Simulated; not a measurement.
**ZnFe3C: single-point calculation**

System: ZnFe3C (Pm-3m, 5 atoms in the cell).
Method: DFT PBE, scalar-relativistic, plane waves, PAW, spin-polarised.

The structure derives from a Materials Project entry. Figures and captions count atoms from 1; the log counts them from 0 in places.

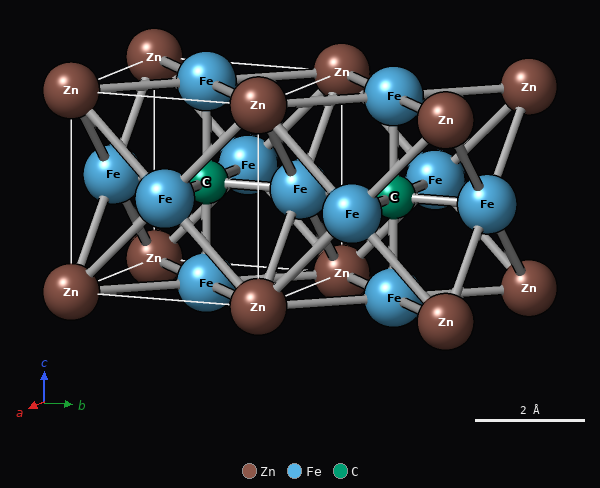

**Figure 1.** The structure as given in the input (ball-and-stick view of the cell of the calculation, repeated 1 × 2 × 1, seen slightly off an axis). An atom can appear more than once, as a periodic image.

Input
```yaml
crystal:
  lattice:
    - [3.77289, 0.0, 0.0]
    - [0.0, 3.77289, 0.0]
    - [0.0, 0.0, 3.77289]
  atoms:
    - { symbol: Zn, position: [0.0, 0.0, 0.0], spin: -0.06 }
    - { symbol: Fe, position: [0.5, 0.0, 0.5], spin: 1.34 }
    - { symbol: Fe, position: [0.0, 0.5, 0.5], spin: 1.34 }
    - { symbol: Fe, position: [0.5, 0.5, 0.0], spin: 1.34 }
    - { symbol: C, position: [0.5, 0.5, 0.5], spin: -0.12 }
magnetization:
  spin_polarized: true
basis:
  ecutwfc: 420
  fft_grid_basis: typed
kpoints:
  mp_grid: { grid: [10, 10, 10] }
hamiltonian:
  xc: pbe
  pseudopotentials: { kind: paw }
scf:
  occupations: { method: gaussian, width: 0.05 }
  n_extra_bands: 9
output:
  forces: true
  stress: false
  eigenvalues: true
  bader: false
  write_density: false
  volumetric_format: npy
  populations: true
  band_densities:
    - { e_range: [-0.25, 0.25] }
    - { e_range: [-1.2, 0.0] }
    - { e_range: [0.0, 1.2] }
    - { e_range: [-7.68, -5.11] }
    - { e_range: [-5.11, -2.55] }
    - { e_range: [-13.71, -10.63] }
  dos:
    e_range: [-30, 8]
    de: 0.02
    method: { smearing: { sigma: 0.03, scheme: gaussian } }
    projected: { site_lists: { C: [C], Fe: [Fe], Zn: [Zn] } }
checkpoint:
  read: start.run
  write: ck
  compress: false
  write_wavefunctions: false
  write_every: 100000
```

Launch command:
```bash
dft run input.yaml --threads 2 --pin off --max-ram 4096MiB --backend cpu --events-out ev --progress --plain --runs-dir out
```

The program's output
```
Warning: checkpoint.read: spin seed differs: saved 3001802dac98…, current f41593ceb6f9…; the loaded state replaces the seed-built initial guess (but the starting_ns of a DFT+U solve that opens without the state's occupation matrices), so the run may converge into the producing seed's basin, or, where the symmetry group that follows from this deck's starting moments and starting_ns does not hold the saved magnetisation, lose that magnetisation at its first build. Where atoms have moved since the state was saved, this difference can also decide whether moments are moved with them. A self-consistent run of this deck without the state starts from its starting moments and, under a DFT+U term, its starting_ns
scf.n_extra_bands = 9 over 32 filled bands (N_el = 64.0): the run solves 41 bands
Engine: dft, aarch64-unknown-linux-gnu
Pseudopotentials: kind: paw
Pseudopotential: Zn, paw, valence charge 12, recommended cutoff 420 eV (normal), Zn.paw
Pseudopotential: Fe, paw, valence charge 16, recommended cutoff 420 eV (normal), Fe.paw
Pseudopotential: C, paw, valence charge 4, recommended cutoff 420 eV (normal), C.paw
Functional definition: PBE
  parameter kappa = 0.804
  parameter beta = 0.06672455060314922
  exchange = pbe_x(kappa = kappa, mu = beta*pi^2/3)
  correlation = pbe_c(beta = beta)
Crystal: 5 atoms, lattice volume = 53.706 Å³
Basis set: ecut = 420 eV, 1021 PW (Γ), exchange–correlation on 54×54×54 points (8 copies of the dense FFT grid, shifted against one another)
Bands: 41, of which v1, the nominal top of the filled ones, is band 32 counted from 1 (31 counted from 0)
Symmetry: 48 space group operations
Space group: Pm-3m (ITA 221), of the structure as read, at distance tolerance 3.8e-5 Å
Magnetic group: BNS 221.92 (UNI 1594), of the structure as read, at distance tolerance 3.8e-5 Å
k-points: 56 of 1000
Non-local potential: Zn, projectors of the file, l = 0: 2, l = 1: 2, l = 2: 3, l = 3: 1
Non-local potential: Fe, projectors of the file, l = 0: 3, l = 1: 2, l = 2: 3, l = 3: 1
Non-local potential: C, projectors of the file, l = 0: 2, l = 1: 2, l = 2: 1
PAW form: soft (Blöchl's): semilocal exchange-correlation on the pseudo side does not see the compensation charge
PAW one-centre angular grid: Zn, 590 points (default); XC on 64 Gauss nodes
PAW one-centre angular grid: Fe, 590 points (default); XC on 64 Gauss nodes
PAW one-centre angular grid: C, 110 points (default); XC on 64 Gauss nodes
Initial density: read from a saved state, or passed on in memory by an earlier SCF of this step, an earlier step, the calling program or the single point that the run made first
Stability of the state it starts from, as read at its close in the collinear treatment: not read negative (Ritz values of 1 − χ₀K, real part plus size of imaginary part, from 1.0 to 1.1, by its mixing steps under the symmetry group of the SCF that read it); its run was given moments
Starting moments: Σ|m| = 4.2 μB on 5 of 5 sites; this step starts from the density that it was given
Initial wavefunctions: pseudopotential atomic-orbital guess
Functional: x = pbe(κ = 0.804, μ = 0.2195149727645171), c = pbe(β = 0.06672455060314922)
iter 1 solved again at ethr=1.20e-7 eV; its pass at ethr=3.10e-3 eV (dr2=7.67e-5 eV) is discarded
SCF iter   1: F=—  HF=-17011.409837 eV  |F-HF|=—  |Δ(HF+E_count)|=         —  Δρ=2.19e-6 (↑2.19e-6 ↓2.18e-6)  dr2=1.45e-8  dr2_m=3.79e-10  M=4.081 μB ∫|m|=4.811 μB  β_m=0.30  ethr=1.20e-7  ⟨swp⟩=3.1  Hψ=28931  notcnv=0
eigensolver tolerance schedule: the retry pair's looser diagonalisation over-reported the residual by 5297.31 of it (diagonalisation noise at 0.26 of the residual, at the tolerance the schedule requests for it); recorded, not acted on — ethr = c·dr2/N_el stays at c = 1.0e-1
preconditioner: auto → Kerker (q_TF=auto, 2.809 Å⁻¹)  [metal: Δε(μ)=0.005 eV  Ē_g=7.738 eV  σ=0.050 eV  W_gap=0.06  n_scr=18 (ndim 8)  ℏωp=32.0 eV  f_vac=0.000  D(μ)=4.95/eV (n_scr^D=80)]
spin=Collinear: Kerker preconditioning applied to the charge; magnetization (m = ρ↑ − ρ↓) channel mixes plain (no charge-response kernel on spin).
SCF iter   2: F=-17011.409837 eV  HF=-17011.409837 eV  |F-HF|=3.89e-9  |Δ(HF+E_count)|=   7.52e-9  Δρ=1.50e-6 (↑1.32e-6 ↓1.50e-6)  dr2=5.96e-9  dr2_m=1.55e-10  M=4.081 μB ∫|m|=4.811 μB  ethr=2.26e-11  ⟨swp⟩=7.2  Hψ=19798  notcnv=0
SCF 1 converged in 2 iterations: F = -17011.409837 eV  dr2 = 5.96e-9
  greatest PAW one-centre occupation: 1.001 electrons in one spin orbital (limit 2), on the Fe atom at site 2 (counted from 0), in its partial waves of l = 1
SCF converged after 2 iterations
Magnetization: 4.0809 μB (34.0404 up, 29.9596 down)
Absolute magnetization: 4.8092 μB (∫|ρ↑−ρ↓|, with the PAW one-centre terms)
Spin contamination: 0.0812 ħ² per cell (⟨S²⟩ above its minimum at these occupations)
Per-site moments (μB) at R_I (Å): [(-0.0639627448597051, 1.1004823927642517), (1.341215231910188, 0.7781585625), (1.3412152319101869, 0.7781585625), (1.3412152319101878, 0.7781585625), (-0.12284751492406953, 0.7781585625)]
Free energy (F): -17011.409837 eV
Harris-Foulkes:  -17011.409837 eV  (|F-HF|=3.89e-9)
Internal energy: -17011.403643 eV  (E = F + TS)
E sigma→0 (E₀):  -17011.406740 eV
Entropy (-TS):   -0.006193 eV (-1.239 meV/atom)
Fermi energy:    16.239700 eV
--- Per-component energies (eV) ---
  E_band       = -606.750865
  E_kinetic    = 1279.200953
  E_local      = -8261.470893  (includes V_loc(G=0)·N_el)
  E_nonlocal   = 1288.216013
  E_hartree    = 3473.279248
  E_xc         = -541.898279
  E_vxc        = -571.025146  (∫ρ·V_xc dr)
  E_paw        = -6018.876759  (= ΣΔE_a)
  E_vpaw       = -1288.233807  (= ΣTr[D̂ρ^β])
  E_aug_tail   = 0.002460  (compensation charges beyond the density's cutoff)
  E_ewald      = -8229.856388
  E_smearing   = -0.006193  (= −TS)
  E_closure    = -0.000000  (closes the sum)
  Σ components = -17011.409837   (vs F -17011.409837, Δ=0.00e0)
--- Forces (eV/Å), atoms counted from 1 ---
  atom   1  Zn     0.00000000    -0.00000000    -0.00000000
  atom   2  Fe     0.00000000     0.00000000     0.00000000
  atom   3  Fe    -0.00000000    -0.00000000     0.00000000
  atom   4  Fe     0.00000000     0.00000000    -0.00000000
  atom   5  C     -0.00000000     0.00000000    -0.00000000
  max |Σ_I F_I| component: 1.22e-28 eV/Å
--- Band table (eV; the first three rows and the last of 112) ---
  k-point 0 ↑: bands = ["-71.5606", "-71.5222", "-71.5222", "-37.6974", "-37.6974", "-37.6974", "-37.6094", "-37.6094", "-37.6094", "-37.5210", "-37.5210", "-37.5210", "2.6046", "8.9152", "9.1928", "9.1928", "9.3576", "9.3576", "9.3576", "12.7994", "12.7994", "12.7994", "13.1533", "13.1533", "13.1533", "13.4668", "13.4668", "14.8079", "14.8079", "14.8079", "15.1323", "15.1323", "16.0359", "16.0522", "16.0522", "16.0522", "20.0963", "20.8803", "20.8803", "20.8803", "23.2639"]
  k-point 1 ↑: bands = ["-71.5598", "-71.5230", "-71.5222", "-37.6950", "-37.6950", "-37.6936", "-37.6100", "-37.6100", "-37.6095", "-37.5251", "-37.5228", "-37.5228", "2.6772", "8.9686", "9.2051", "9.2164", "9.3605", "9.3605", "9.3634", "12.6555", "12.6718", "12.6718", "12.8071", "13.1987", "13.1987", "13.4867", "13.5179", "14.7883", "14.8178", "14.8178", "15.1318", "15.2348", "15.9913", "16.0523", "16.1339", "16.1339", "19.9873", "20.7859", "20.9812", "20.9812", "23.2939"]
  k-point 2 ↑: bands = ["-71.5574", "-71.5254", "-71.5222", "-37.6884", "-37.6884", "-37.6826", "-37.6119", "-37.6119", "-37.6099", "-37.5368", "-37.5274", "-37.5274", "2.8804", "9.0315", "9.2371", "9.3437", "9.3678", "9.3678", "9.3786", "11.8120", "12.4445", "12.4445", "12.8280", "13.2195", "13.2195", "13.3423", "13.6656", "14.7359", "14.8238", "14.8238", "15.1292", "15.1825", "15.8617", "16.0526", "16.3712", "16.3712", "19.8842", "20.6882", "21.2411", "21.2411", "23.3900"]
  k-point 55 ↓: bands = ["-69.8372", "-69.8372", "-69.8372", "-36.4898", "-36.2249", "-36.2249", "-35.8463", "-35.8463", "-35.8463", "-35.6986", "-35.6986", "-35.6986", "5.3998", "8.7526", "8.7526", "8.7526", "9.6013", "9.6013", "10.0648", "10.0648", "10.0648", "11.5738", "14.9326", "14.9326", "14.9326", "15.3866", "15.3866", "15.3866", "15.4417", "15.4417", "15.4417", "17.1117", "17.1117", "17.4161", "17.4161", "17.4161", "19.8222", "19.8222", "19.8222", "20.2595", "27.7819"]
--- Löwdin populations: 5 sites ---
  site symbol       q [e]    m [muB]
     0     Zn     11.0508    -0.0171
     1     Fe     15.7618     1.4854
     2     Fe     15.7618     1.4854
     3     Fe     15.7618     1.4854
     4      C      4.7222    -0.1908
  spilling = 0.014712 (of n_electrons = 64.000000)
--- Band densities, each state counted as filled ---
  window                                       electrons  max residual (eV)  cut levels
  e_range: [-0.25, 0.25]             0.261000 + 1.512000             4.5e-4           0
  e_range: [-1.2, 0]                 2.921000 + 3.902000             6.6e-6           0
  e_range: [0, 1.2]                  1.576000 + 3.881000             4.8e-4           0
  e_range: [-7.68, -5.11]            7.380000 + 6.979000             4.7e-6           0
  e_range: [-5.11, -2.55]            5.202000 + 2.762000             4.6e-6           0
  e_range: [-13.71, -10.63]          1.000000 + 1.000000             4.6e-6           0
```

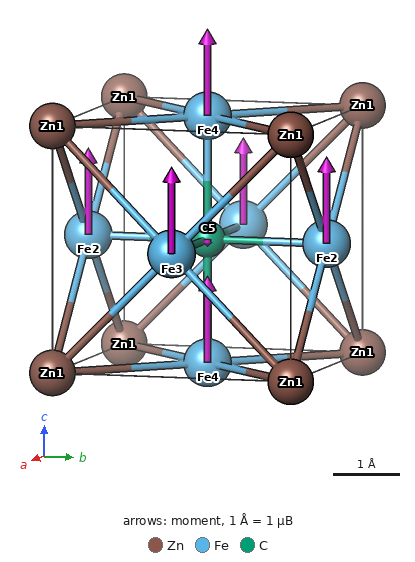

**Figure 2.** Magnetic moments of the sites as pink arrows (ball-and-stick view of the cell of the calculation, seen slightly off an axis; atoms are numbered from 1 in the order of the input); small moments hardly show. The run is collinear, so the axis drawn is arbitrary. Site moments: all 3 Fe atoms (1.34 μB); C5 (−0.12 μB); Zn1 (−0.06 μB). They are counted near the atoms and needn't add up to the moment of the cell.

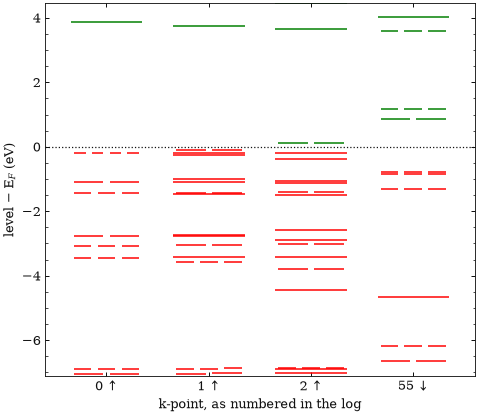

**Figure 3.** Kohn–Sham levels near the Fermi level (dotted) at the few k-points that the log prints; levels within 0.02 eV of each other stand side by side. The system is metallic on the full mesh.

Summary

- outcome: converged
- space group (tolerance 0.01 Å): Pm-3m (221)
- electrons treated: 64
- free energy: −17011.4098 eV
- Fermi energy: 16.240 eV
- gap on the k-point mesh: none (metallic)
- net moment of the cell: 4.08 μB
- integrated absolute moment: 4.81 μB
- largest force (length of the vector): under 0.001 eV/Å
- hardware: 2 threads of Arm Neoverse N1, 98 GiB of memory available, shared host
- wall time: 14 s (CPU time 26 s)
- peak memory: 0.5 GiB

Notes

Warnings of the run: the state was not tested for a lower one.
